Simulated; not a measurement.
**CH₂BBr: single-point calculation**

CH₂BBr, computed with RKS B3LYP-D4/def2-TZVPP.

The geometry comes from this level: PBE0-D4/def2-TZVP.

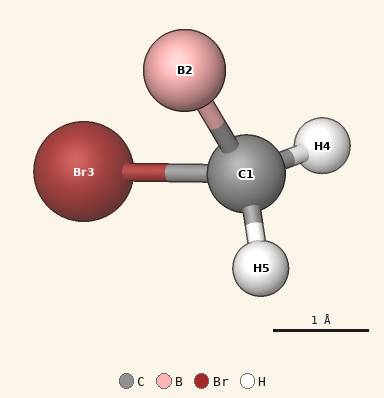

*The structure as given in the input (ball-and-stick view, seen at a tilt; atoms are numbered from 1 in the order of the input).*

## Input
```yaml
crystal:
  periodic: [false, false, false]
  atoms:
    - {symbol: C, position_ang: [0.000241, 0.301764, -0.003321]}
    - {symbol: B, position_ang: [0.830799, -0.391045, 1.113808]}
    - {symbol: Br, position_ang: [-0.446296, -1.531390, -0.577319]}
    - {symbol: H, position_ang: [-0.918070, 0.816892, 0.277027]}
    - {symbol: H, position_ang: [0.533326, 0.803779, -0.810195]}
basis:
  gaussian: {orbitals: def2-TZVPP}
hamiltonian: {xc: {name: B3LYP}, dispersion: d4}
```

Hardware: 2 threads of Arm Neoverse V2, 95 GiB of memory available, shared host.

Launch command:
```bash
dft run in.yaml --threads 2 --pin off --events-out ev --progress --plain --max-ram 4352MiB
```

## Log
```
Functional definition: B3LYP
  name "B3LYP"
  cite "Stephens, Devlin, Chabalowski & Frisch, J. Phys. Chem. 98, 11623 (1994) doi:10.1021/j100096a001"
  cite "Becke, Phys. Rev. A 38, 3098 (1988) doi:10.1103/PhysRevA.38.3098"
  cite "Lee, Yang & Parr, Phys. Rev. B 37, 785 (1988) doi:10.1103/PhysRevB.37.785"
  cite "Vosko, Wilk & Nusair, Can. J. Phys. 58, 1200 (1980) doi:10.1139/p80-159"
  parameter a0 = 0.2
  parameter ax = 0.72
  parameter ac = 0.81
  exchange = (1 - a0 - ax)*slater_x + ax*b88_x + a0*exact_x
  correlation = (1 - ac)*vwn_rpa_c + ac*lyp_c
880 factors; their error is unknown
mean field evaluation 1: about -71784.0863 eV, gradient 5.1e1 eV
mean field evaluation 2: about -71777.0086 eV, gradient 6.8e1 eV
mean field evaluation 4: about -71789.9032 eV, gradient 3.1e0 eV
mean field evaluation 8: about -71789.9228 eV, gradient 2.2e-2 eV
mean field evaluation 16: about -71790.2580 eV, gradient 2.0e-5 eV
mean field -71790.25796699 eV, -2638.2433191022 hartree, gradient 2.0e-5 eV, S^2 0.000000; 0 other end points of the search recorded, 0 dependent functions left out
reference -71790.25818239 eV, -2638.2433270179 hartree; 24, 24 occupied and 114, 114 virtual orbitals, 880 factors
Total energy: -71790.41227700 eV, -2638.2489898906 hartree
```

## Results in brief

```csv
quantity,value
outcome,converged
total energy,−71790.4123 eV
mean-field energy,−71790.2582 eV
dispersion energy,−0.1541 eV
SCF solution under orbital rotations,stable
wall time,1.6 s (CPU time 3 s)
peak memory,0.23 GiB
```
